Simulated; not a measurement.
# Grüneisen parameters and expansion of NbC (Niobocarbide, Fm-3m), part 2 of 3

Which modes of NbC (Niobocarbide) drive its thermal expansion?

DFT PBEsol, scalar-relativistic, plane waves, PAW; PAW set soft_1.

So far. Step 2 (Probe on a coarse mesh): The start is under -4.0 GPa at this level and looks like a metal on this mesh. Step 4 (Tight relaxation): The residual pressure is 0.0072 GPa, small enough for phonons.

## 5. Phonons, V/V0 1

The same q-mesh and k-mesh are kept at every volume, so that much of their error can cancel in the differences.

Input file input.yaml:

```yaml
crystal:
  lattice:
    - [0.0, 2.2248820645, 2.2248820645]
    - [2.2248820645, 0.0, 2.2248820645]
    - [2.2248820645, 2.2248820645, 0.0]
  atoms:
    - { symbol: Nb, position: [0.0, 0.0, 0.0] }
    - { symbol: C, position: [0.5, 0.5, 0.5] }
kpoints:
  mp_grid: { grid: [16, 16, 16] }
hamiltonian:
  xc: pbesol
  pseudopotentials: { kind: paw, paw: { folder: soft_1 }, xc_functional: pbe }
scf:
  occupations: { method: methfessel_paxton, width: 0.2 }
  lower_state_search: "off"
output:
  eigenvalues: true
phonons:
  method: dfpt
  qmesh: [4, 4, 4]
  temperatures: { t_max: 1000, t_step: 50 }
  qpath:
    path:
      - [[0.0, 0.0, 0.0], [0.5, 0.0, 0.5], [0.625, 0.25, 0.625]]
      - [[0.375, 0.375, 0.75], [0.0, 0.0, 0.0], [0.5, 0.5, 0.5], [0.5, 0.25, 0.75], [0.5, 0.0, 0.5]]
    npoints: 10
```

Command:

```console
dft run input.yaml --threads 8 --pin off --max-ram 16384MiB --backend cpu --events-out ev --progress --plain --runs-dir out
```

Numbers of over 12 decimals in the logs are rounded to 6 here.

Log:

```text
[...]
Crystal: 2 atoms, lattice volume = 22.027 Å³
Basis set: ecut = 420 eV, 411 PW (Γ), exchange–correlation on 48×48×48 points (8 copies of the dense FFT grid, shifted against one another)
Bands: 13, of which v1, the nominal top of the filled ones, is band 9 counted from 1 (8 counted from 0)
Symmetry: 48 space group operations
k-points: 145 of 4096
[...]
SCF iter   1: F=—  HF=-4745.563192 eV  |F-HF|=—  |Δ(HF+E_count)|=         —  Δρ=1.61e-1  dr2=8.31e0  ethr=3.10e-3  ⟨swp⟩=5.0  Hψ=20228  notcnv=0  defer=1
[...]
SCF iter   9: F=-4743.416643 eV  HF=-4743.416643 eV  |F-HF|=0.00e0  |Δ(HF+E_count)|=  1.82e-11  S|Δr|=    0.00e0  Δρ=2.97e-8  dr2=3.30e-14  ethr=1.00e-12  ⟨swp⟩=10.4  Hψ=12269  notcnv=0
SCF 1 converged in 9 iterations: F = -4743.416643 eV  dr2 = 3.30e-14
[...]
phonons: the bands overlap, so this run is a metal and interpolates without the dipole-dipole term. If the crystal is really an insulator or semiconductor, its LO-TO splitting is missing
NSCF: frozen V_eff on 145 k-points
[...]
DFPT response loops at q = (0, 0, 0) (fractional): preconditioner auto → Kerker (q_TF=auto, 2.613 Å⁻¹) (partly filled bands, converged f_vac=0.000); β = 1.00, the filter's whole step (`scf.mixing.beta` (0.50) is not read by the response loops under this deck's `scf.mixing.preconditioner`; to damp them name `kerker` or `kerker_dos`, under which they read `scf.mixing.beta`, and type it under 1.00, their step now; both keys bind the ground state too); Broyden in place of MSR1
[...]
SCF converged after 9 iterations
[...]
Free energy (F): -4743.416643 eV
[...]
Internal energy: -4743.416509 eV  (E = F + TS)
E sigma→0 (E₀):  -4743.416610 eV
Entropy (-TS):   -0.000135 eV (-0.067 meV/atom)
Fermi energy:    18.956880 eV
[...]
--- Band table (eV; the first three rows and the last of 145) ---
  k-point 0: bands = [... 5 lower, 17.6166, 17.6166, 17.6166, 18.7622, 18.7622, 18.7622, 19.3332, 19.3332, ... 4 higher]
  k-point 1: bands = [... 5 lower, 17.1550, 17.4555, 17.4555, 18.1584, 18.1584, 19.0272, 20.2985, 20.2985, ... 4 higher]
  k-point 2: bands = [... 5 lower, 16.2644, 16.6671, 16.6671, 18.2258, 18.2258, 19.4049, 21.6098, 21.6098, ... 4 higher]
  k-point 144: bands = [... 5 lower, 14.2763, 14.5435, 14.5435, 20.5402, 20.5402, 22.3040, 24.2757, 24.5431, ... 4 higher]
--- Phonons (Γ-DFPT): 2 representative perturbations + reference (Σ response iterations 6) ---
  ASR residual: 7.393e-6 → 0.000e0 eV/Å²; symmetrization residual: 1.582e-6 eV/Å²
  ASR residual per site (eV/Å²): 7.39e-6 1.14e-6
  Γ frequencies (cm⁻¹): 0.00 0.00 0.00 545.13 545.13 545.13
--- Phonons (arbitrary-q DFPT): 8 irreducible q on the 4×4×4 mesh ---
  q = [0.0000, 0.0000, 0.0000] (star 1, of the zone-centre solve; hermiticity 2.72e-7, symmetrization 1.85e-14): -0.00 -0.00 0.00 545.13 545.13 545.13
  q = [0.0000, 0.0000, 0.2500] (star 8, 2 solved perturbations on 2176 of 4096 k-point pairs; hermiticity 1.53e-7, symmetrization 4.14e-14): 144.19 144.19 222.34 571.78 571.78 622.20
[...]
q = [0.0000, 0.2500, 0.2500] (star 6, 4 solved perturbations in 3616 linear systems a pass and spin channel, the states on 1160 of 4096 k-point pairs; hermiticity 2.50e-7, symmetrization 3.19e-14): 156.71 156.71 204.49 546.54 546.54 630.28
[...]
sum rule: each row above includes the acoustic sum rule's correction from the zone centre's row sums; it moved no ω² by more than (0.16 cm⁻¹)²
  mesh force constants: q→R imaginary residual 2.97e-18; ASR residual 7.393e-6 → 0.000e0 eV/Å²; symmetrization residual 1.599e-14 eV/Å²
  interpolated dispersion: 62 rows × 6 modes
  density of states and harmonic sums: on the 24×24×24 q-mesh, interpolated from the force constants of a 4×4×4 supercell (no non-analytic term)
  largest difference from the sums on the solved wave vectors: F 8.07e-3 eV, S 1.21e-5 and C_V 4.02e-6 eV/K
  zero-point energy: 0.143958 eV/cell   skipped modes (ω ≤ 0): 3   left out of the sums: 3.62e-5 of the cell's modes: C_V's classical limit lies that fraction below 3 k_B per atom; for a crystal, a wire or a layer, F and S can be off by more, and a phonons.interpolated_qmesh denser along its periods is the remedy for the sampling
```

The job ended after 3.7 min (8 threads of Arm Neoverse N1, shared host; peak memory 3.2 GiB; 27 min of CPU time).

This step gave:

```
Γ frequencies                            : 0, 0, 0, 545.1, 545.1, 545.1 cm⁻¹ (negative: imaginary)
lowest frequency on the path             : 0 cm⁻¹
zero-point energy                        : 0.1440 eV/cell
point group                              : m-3m
highest frequency                        : 656.1 cm⁻¹
Debye temperature from the second moment : 811 K
```

No LO-TO term. Phonon branches along the path, in cm⁻¹:

| point | branch 1 | branch 2 | branch 3 | branch 4 | branch 5 | branch 6 |
| --- | --- | --- | --- | --- | --- | --- |
| Γ | 0 | 0 | 0 | 545 | 545 | 545 |
| X | 208 | 208 | 242 | 561 | 561 | 596 |
| U | 189 | 228 | 233 | 564 | 577 | 597 |
| jump to K | 189 | 228 | 233 | 564 | 577 | 597 |
| Γ | 0 | 0 | 0 | 545 | 545 | 545 |
| L | 113 | 113 | 154 | 596 | 596 | 656 |
| W | 189 | 227 | 227 | 555 | 555 | 606 |
| X | 208 | 208 | 242 | 561 | 561 | 596 |

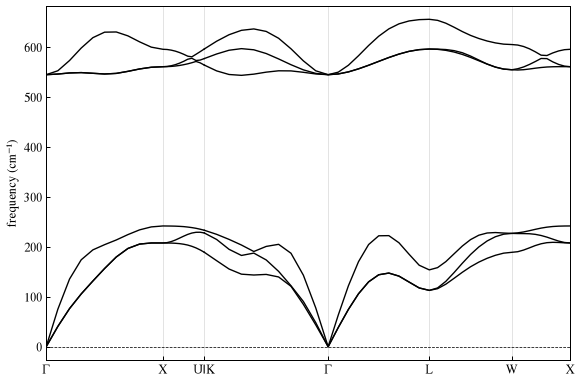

Phonon branches along the path.

The phonon density of states has structure finer than the step of the table below, so its rows give means over 50 cm⁻¹, whole bins alone (the curve runs from 5 to 655 cm⁻¹). Peaks (cm⁻¹: height): 205.0: 0.0390, 555.0: 0.0494, 595.0: 0.0421, 635.0: 0.0222.

Tetrahedra on 24 24 24, mean over bins of 10 cm⁻¹. Phonon density of states against wavenumber; means over each step:

| wavenumber (cm⁻¹) | phonon density of states (1/cm⁻¹/cell) |
| --- | --- |
| 50 | 2.6e-4 |
| 100 | 0.00192 |
| 150 | 0.0190 |
| 200 | 0.0315 |
| 250 | 0.00727 |
| 300 | 0 |
| 350 | 0 |
| 400 | 0 |
| 450 | 0 |
| 500 | 0 |
| 550 | 0.0238 |
| 600 | 0.0278 |

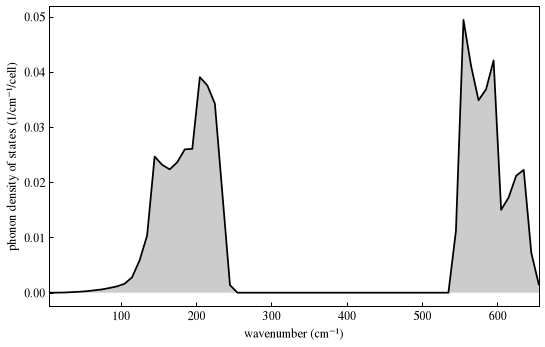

Phonon density of states against wavenumber.

Harmonic. Thermo, by row:

| T (K) | F_vib (meV/atom) | S (J/mol-atom/K) | C_V (J/mol-atom/K) |
| --- | --- | --- | --- |
| 0 | 71.98 | 0 | 0 |
| 50 | 71.92 | 0.538 | 1.96 |
| 100 | 70.91 | 3.625 | 7.27 |
| 150 | 68.08 | 7.31 | 11.01 |
| 200 | 63.35 | 10.91 | 14.09 |
| 250 | 56.8 | 14.33 | 16.52 |
| 300 | 48.54 | 17.51 | 18.35 |
| 350 | 38.7 | 20.45 | 19.7 |
| 400 | 27.39 | 23.15 | 20.71 |
| 450 | 14.74 | 25.63 | 21.47 |
| 500 | 0.86 | 27.93 | 22.05 |
| 550 | -14.17 | 30.05 | 22.5 |
| 600 | -30.26 | 32.02 | 22.86 |
| 650 | -47.33 | 33.86 | 23.14 |
| 700 | -65.33 | 35.59 | 23.37 |
| 750 | -84.2 | 37.21 | 23.57 |
| 800 | -103.9 | 38.73 | 23.72 |
| 850 | -124.3 | 40.17 | 23.86 |
| 900 | -145.5 | 41.54 | 23.97 |
| 950 | -167.4 | 42.84 | 24.07 |
| 1000 | -189.9 | 44.08 | 24.15 |

The modes has structure finer than the step of the table below, so its rows give means over 50 cm⁻¹, whole bins alone (the curve runs from -10 to 686 cm⁻¹). Peaks (cm⁻¹: height): C 558.7: 0.0439, 589.4: 0.0405, 628.7: 0.0232; Nb 208.7: 0.0377.

Phonopy on the run's constants, 21x21x21 mesh, Gaussian sigma 5.0 cm⁻¹. The modes by wavenumber; means over each step; values in 1/cm⁻¹/cell:

| wavenumber (cm⁻¹) | C | Nb |
| --- | --- | --- |
| 50 | 3.2e-5 | 2.6e-4 |
| 100 | 1.4e-4 | 0.00183 |
| 150 | 3.9e-4 | 0.0186 |
| 200 | 5.3e-4 | 0.0307 |
| 250 | 1.1e-4 | 0.00742 |
| 300 | 0 | 0 |
| 350 | 0 | 0 |
| 400 | 0 | 0 |
| 450 | 0 | 0 |
| 500 | 1.3e-7 | 0 |
| 550 | 0.0228 | 9.4e-4 |
| 600 | 0.0276 | 2.5e-4 |
| 650 | 0.00834 | 2.0e-5 |

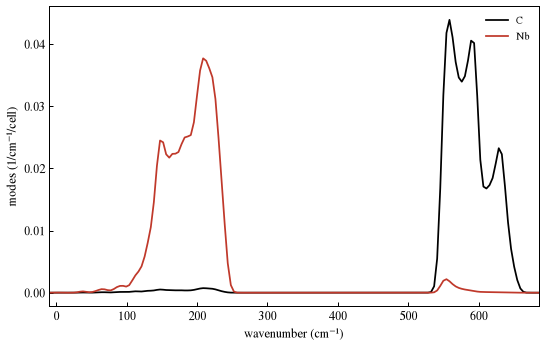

Modes, plotted against wavenumber.

No LO-TO term. Modes at Γ, with each element's share of the kinetic energy:

| mode | frequency (cm⁻¹) | symmetry | Nb % | C % |
| --- | --- | --- | --- | --- |
| 1 | 0.0 | T1u | 89 | 11 |
| 2 | 0.0 | T1u | 89 | 11 |
| 3 | 0.0 | T1u | 89 | 11 |
| 4 | 545.1 | T1u | 11 | 89 |
| 5 | 545.1 | T1u | 11 | 89 |
| 6 | 545.1 | T1u | 11 | 89 |

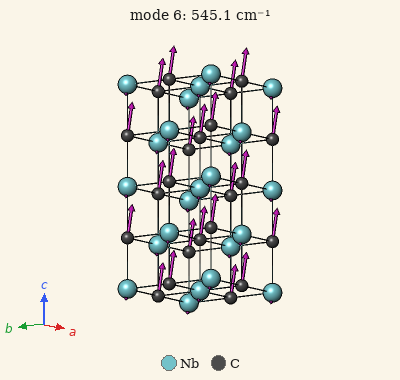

Displacement patterns of mode 6 at Γ; arrows are exaggerated. 1×1×2 conventional cells are drawn. Some periodic images of atoms are drawn too.

No mode is imaginary beyond numerical noise at the solved wavevectors.

## 6. Single point at a scaled cell, V/V0 1.015

Symmetry fixes every atom, so a single point at the scaled cell gives the energy and pressure of this member.

input.yaml, the sections that differ from step 5:

```yaml
crystal:
  lattice:
    - [0.0, 2.2359513117, 2.2359513117]
    - [2.2359513117, 0.0, 2.2359513117]
    - [2.2359513117, 2.2359513117, 0.0]
  atoms:
    - { symbol: Nb, position: [0.0, 0.0, 0.0] }
    - { symbol: C, position: [0.5, 0.5, 0.5] }
output:
  forces: true
  stress: true
  eigenvalues: true
# kpoints, hamiltonian, scf: as in step 5
# phonons: removed
```

Log:

```text
[...]
Crystal: 2 atoms, lattice volume = 22.357 Å³
Basis set: ecut = 420 eV, 411 PW (Γ), exchange–correlation on 48×48×48 points (8 copies of the dense FFT grid, shifted against one another)
Bands: 13, of which v1, the nominal top of the filled ones, is band 9 counted from 1 (8 counted from 0)
Symmetry: 48 space group operations
[...]
k-points: 145 of 4096
[...]
SCF iter   1: F=—  HF=-4745.553679 eV  |F-HF|=—  |Δ(HF+E_count)|=         —  Δρ=1.59e-1  dr2=8.34e0  ethr=3.10e-3  ⟨swp⟩=5.0  Hψ=9012  notcnv=0
[...]
SCF iter   7: F=-4743.411839 eV  HF=-4743.411839 eV  |F-HF|=1.15e-8  |Δ(HF+E_count)|=   1.78e-8  S|Δr|=    0.00e0  Δρ=6.60e-6  dr2=1.34e-8  ethr=5.88e-10  ⟨swp⟩=8.0  Hψ=11131  notcnv=0
SCF 1 converged in 7 iterations: F = -4743.411839 eV  dr2 = 1.34e-8
[...]
SCF converged after 7 iterations
[...]
Free energy (F): -4743.411839 eV
[...]
Internal energy: -4743.411711 eV  (E = F + TS)
E sigma→0 (E₀):  -4743.411807 eV
Entropy (-TS):   -0.000128 eV (-0.064 meV/atom)
Fermi energy:    18.643583 eV
[...]
--- Stress (GPa, compression-positive) ---
       -4.614927       0.000000       0.000000
        0.000000      -4.614927      -0.000000
        0.000000       0.000000      -4.614927
  P = ⅓ Tr σ = -4.6149 GPa (-46.149 kbar)
--- Band table (eV; the first three rows and the last of 145) ---
  k-point 0: bands = [... 5 lower, 17.3295, 17.3295, 17.3295, 18.4609, 18.4609, 18.4609, 19.0069, 19.0069, ... 4 higher]
  k-point 1: bands = [... 5 lower, 16.8739, 17.1698, 17.1698, 17.8608, 17.8608, 18.7196, 19.9629, 19.9629, ... 4 higher]
  k-point 2: bands = [... 5 lower, 15.9918, 16.3913, 16.3913, 17.9269, 17.9269, 19.0885, 21.2540, 21.2540, ... 4 higher]
  k-point 144: bands = [... 5 lower, 14.0241, 14.2673, 14.2673, 20.1982, 20.1982, 21.9099, 23.8470, 24.0817, ... 4 higher]
```

Run time: 1.6 s. Hardware: 8 threads; peak memory 0.34 GiB; 6.6 s of CPU time.

This step gave:

```
pressure        : -4.615 GPa
volume per atom : 11.18 Å³/atom
```

The run ends at a pressure of -4.61 GPa.

## 7. Phonons, V/V0 1.015

The same q-mesh and k-mesh are kept at every volume, so that much of their error can cancel in the differences.

input.yaml, as its differences from that of step 6:

```diff
@@ -17,4 +17,11 @@
 output:
-  forces: true
-  stress: true
   eigenvalues: true
+phonons:
+  method: dfpt
+  qmesh: [4, 4, 4]
+  temperatures: { t_max: 1000, t_step: 50 }
+  qpath:
+    path:
+      - [[0.0, 0.0, 0.0], [0.5, 0.0, 0.5], [0.625, 0.25, 0.625]]
+      - [[0.375, 0.375, 0.75], [0.0, 0.0, 0.0], [0.5, 0.5, 0.5], [0.5, 0.25, 0.75], [0.5, 0.0, 0.5]]
+    npoints: 10
```

Log:

```text
[...]
Crystal: 2 atoms, lattice volume = 22.357 Å³
Basis set: ecut = 420 eV, 411 PW (Γ), exchange–correlation on 48×48×48 points (8 copies of the dense FFT grid, shifted against one another)
Bands: 13, of which v1, the nominal top of the filled ones, is band 9 counted from 1 (8 counted from 0)
Symmetry: 48 space group operations
k-points: 145 of 4096
[...]
k-point 144: bands = [... 5 lower, 14.0241, 14.2673, 14.2673, 20.1982, 20.1982, 21.9098, 23.8469, 24.0817, ... 4 higher]
[...]
ASR residual: 9.049e-6 → 0.000e0 eV/Å²; symmetrization residual: 1.607e-6 eV/Å²
  ASR residual per site (eV/Å²): 1.95e-6 9.05e-6
  Γ frequencies (cm⁻¹): 0.00 0.00 0.00 529.21 529.21 529.21
--- Phonons (arbitrary-q DFPT): 8 irreducible q on the 4×4×4 mesh ---
[...]
interpolated dispersion: 62 rows × 6 modes
[...]
[key lines of the parts left out:]
SCF converged after 9 iterations
Free energy (F): -4743.411839 eV
Fermi energy:    18.643554 eV
```

It took 3.8 min on 8 threads; peak memory 3.3 GiB; 27 min of CPU time.

No LO-TO term. The phonon branches at the labelled points (cm⁻¹):

| point | branch 1 | branch 2 | branch 3 | branch 4 | branch 5 | branch 6 |
| --- | --- | --- | --- | --- | --- | --- |
| Γ | 0 | 0 | 0 | 529 | 529 | 529 |
| X | 204 | 204 | 235 | 546 | 546 | 583 |
| U | 183 | 222 | 228 | 551 | 564 | 583 |
| jump to K | 183 | 222 | 228 | 551 | 564 | 583 |
| Γ | 0 | 0 | 0 | 529 | 529 | 529 |
| L | 104 | 104 | 145 | 583 | 583 | 643 |
| W | 182 | 222 | 222 | 541 | 541 | 593 |
| X | 204 | 204 | 235 | 546 | 546 | 583 |

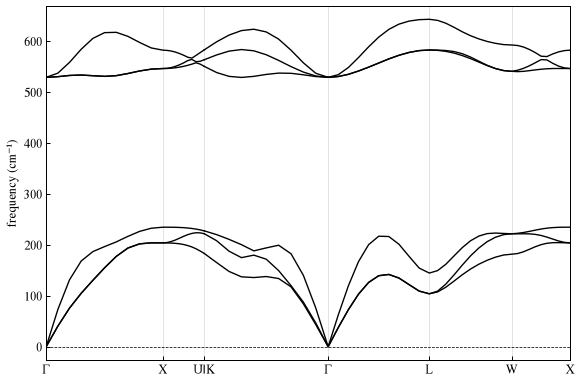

Phonon branches along the path.

No mode is imaginary beyond numerical noise at the solved wavevectors. The highest zone-centre mode (no LO–TO term) moved by -2.9 % for a volume change of +1.5 %.

## 8. Single point at a scaled cell, V/V0 0.985

Symmetry fixes every atom, so a single point at the scaled cell gives the energy and pressure of this member.

The cell differs from the one that the last finished run ended in (a 3.162 → 3.131 Å, b 3.162 → 3.131 Å, c 3.162 → 3.131 Å).

input.yaml, the sections that differ from step 7:

```yaml
crystal:
  lattice:
    - [0.0, 2.2137015639, 2.2137015639]
    - [2.2137015639, 0.0, 2.2137015639]
    - [2.2137015639, 2.2137015639, 0.0]
  atoms:
    - { symbol: Nb, position: [0.0, 0.0, 0.0] }
    - { symbol: C, position: [0.5, 0.5, 0.5] }
output:
  forces: true
  stress: true
  eigenvalues: true
# kpoints, hamiltonian, scf: as in step 7
# phonons: removed
```

Log:

```text
[...]
Crystal: 2 atoms, lattice volume = 21.696 Å³
Basis set: ecut = 420 eV, 411 PW (Γ), exchange–correlation on 48×48×48 points (8 copies of the dense FFT grid, shifted against one another)
Bands: 13, of which v1, the nominal top of the filled ones, is band 9 counted from 1 (8 counted from 0)
Symmetry: 48 space group operations
[...]
k-points: 145 of 4096
[...]
k-point 0: bands = [... 5 lower, 17.9112, 17.9112, 17.9112, 19.0716, 19.0716, 19.0716, 19.6685, 19.6685, ... 4 higher]
  k-point 1: bands = [... 5 lower, 17.4437, 17.7489, 17.7489, 18.4639, 18.4639, 19.3429, 20.6431, 20.6431, ... 4 higher]
  k-point 2: bands = [... 5 lower, 16.5444, 16.9503, 16.9503, 18.5325, 18.5325, 19.7295, 21.9755, 21.9755, ... 4 higher]
  k-point 144: bands = [... 5 lower, 14.5357, 14.8286, 14.8286, 20.8916, 20.8916, 22.7093, 24.7171, 25.0182, ... 4 higher]
[key lines of the parts left out:]
SCF converged after 7 iterations
Free energy (F): -4743.411543 eV
Fermi energy:    19.278663 eV
P = ⅓ Tr σ = 5.0039 GPa (50.039 kbar)
```

Wall time 1.1 s (8 threads); peak memory 0.33 GiB; 6.1 s of CPU time.

The run ends at a pressure of 5.00 GPa.

## 9. Phonons, V/V0 0.985

Phonons at this volume give one point of F(V, T); meshes stay fixed along the series.

input.yaml, as its differences from that of step 8:

```diff
@@ -17,4 +17,11 @@
 output:
-  forces: true
-  stress: true
   eigenvalues: true
+phonons:
+  method: dfpt
+  qmesh: [4, 4, 4]
+  temperatures: { t_max: 1000, t_step: 50 }
+  qpath:
+    path:
+      - [[0.0, 0.0, 0.0], [0.5, 0.0, 0.5], [0.625, 0.25, 0.625]]
+      - [[0.375, 0.375, 0.75], [0.0, 0.0, 0.0], [0.5, 0.5, 0.5], [0.5, 0.25, 0.75], [0.5, 0.0, 0.5]]
+    npoints: 10
```

Log:

```text
[...]
Crystal: 2 atoms, lattice volume = 21.696 Å³
Basis set: ecut = 420 eV, 411 PW (Γ), exchange–correlation on 48×48×48 points (8 copies of the dense FFT grid, shifted against one another)
Bands: 13, of which v1, the nominal top of the filled ones, is band 9 counted from 1 (8 counted from 0)
Symmetry: 48 space group operations
k-points: 145 of 4096
[...]
k-point 144: bands = [... 5 lower, 14.5357, 14.8286, 14.8286, 20.8916, 20.8916, 22.7093, 24.7170, 25.0181, ... 4 higher]
[...]
ASR residual: 5.579e-6 → 0.000e0 eV/Å²; symmetrization residual: 1.558e-6 eV/Å²
  ASR residual per site (eV/Å²): 5.58e-6 5.24e-6
  Γ frequencies (cm⁻¹): 0.00 0.00 0.00 561.26 561.26 561.26
--- Phonons (arbitrary-q DFPT): 8 irreducible q on the 4×4×4 mesh ---
[...]
interpolated dispersion: 62 rows × 6 modes
[...]
[key lines of the parts left out:]
SCF converged after 9 iterations
Free energy (F): -4743.411543 eV
Fermi energy:    19.278644 eV
```

The job ended after 3.7 min (8 threads; peak memory 3.2 GiB).

No mode is imaginary beyond numerical noise at the solved wavevectors. The highest zone-centre mode (no LO–TO term) moved by +3.0 % for a volume change of -1.5 %.

## 10. Single point at a scaled cell, V/V0 1.03

Symmetry fixes every atom, so a single point at the scaled cell gives the energy and pressure of this member.

The cell differs from the one that the last finished run ended in (a 3.131 → 3.178 Å, b 3.131 → 3.178 Å, c 3.131 → 3.178 Å).

input.yaml, the sections that differ from step 9:

```yaml
crystal:
  lattice:
    - [0.0, 2.2469120325, 2.2469120325]
    - [2.2469120325, 0.0, 2.2469120325]
    - [2.2469120325, 2.2469120325, 0.0]
  atoms:
    - { symbol: Nb, position: [0.0, 0.0, 0.0] }
    - { symbol: C, position: [0.5, 0.5, 0.5] }
output:
  forces: true
  stress: true
  eigenvalues: true
# kpoints, hamiltonian, scf: as in step 9
# phonons: removed
```

Log:

```text
[...]
Crystal: 2 atoms, lattice volume = 22.688 Å³
Basis set: ecut = 420 eV, 459 PW (Γ), exchange–correlation on 48×48×48 points (8 copies of the dense FFT grid, shifted against one another)
Bands: 13, of which v1, the nominal top of the filled ones, is band 9 counted from 1 (8 counted from 0)
Symmetry: 48 space group operations
[...]
k-points: 145 of 4096
[...]
k-point 0: bands = [... 5 lower, 17.0494, 17.0494, 17.0494, 18.1666, 18.1666, 18.1666, 18.6889, 18.6889, ... 4 higher]
  k-point 1: bands = [... 5 lower, 16.5998, 16.8912, 16.8912, 17.5706, 17.5706, 18.4199, 19.6361, 19.6361, ... 4 higher]
  k-point 2: bands = [... 5 lower, 15.7262, 16.1225, 16.1225, 17.6353, 17.6353, 18.7799, 20.9072, 20.9072, ... 4 higher]
  k-point 144: bands = [... 5 lower, 13.7787, 13.9995, 13.9995, 19.8651, 19.8651, 21.5265, 23.4301, 23.6334, ... 4 higher]
[key lines of the parts left out:]
SCF converged after 7 iterations
Free energy (F): -4743.397848 eV
Fermi energy:    18.338349 eV
P = ⅓ Tr σ = -8.8899 GPa (-88.899 kbar)
```

Run time: 1.1 s. Hardware: 8 threads; peak memory 0.34 GiB.

The run ends at a pressure of -8.89 GPa.

(Continued in part 3 of 3.)

[Logs are printed without paths, hosts, clocks, repeated set-up lines and the standing remarks that a program may print on its own settings, such as how far it seeks lower states.]

[Hosts, paths, dates, database ids (printed as entryN), source tags and the programs' standing remarks are cut or masked in the printed files.]

[A step with changed settings may run another functional than the one named; its input shows which.]

[Of the runs on displaced cells, only some may be shown.]
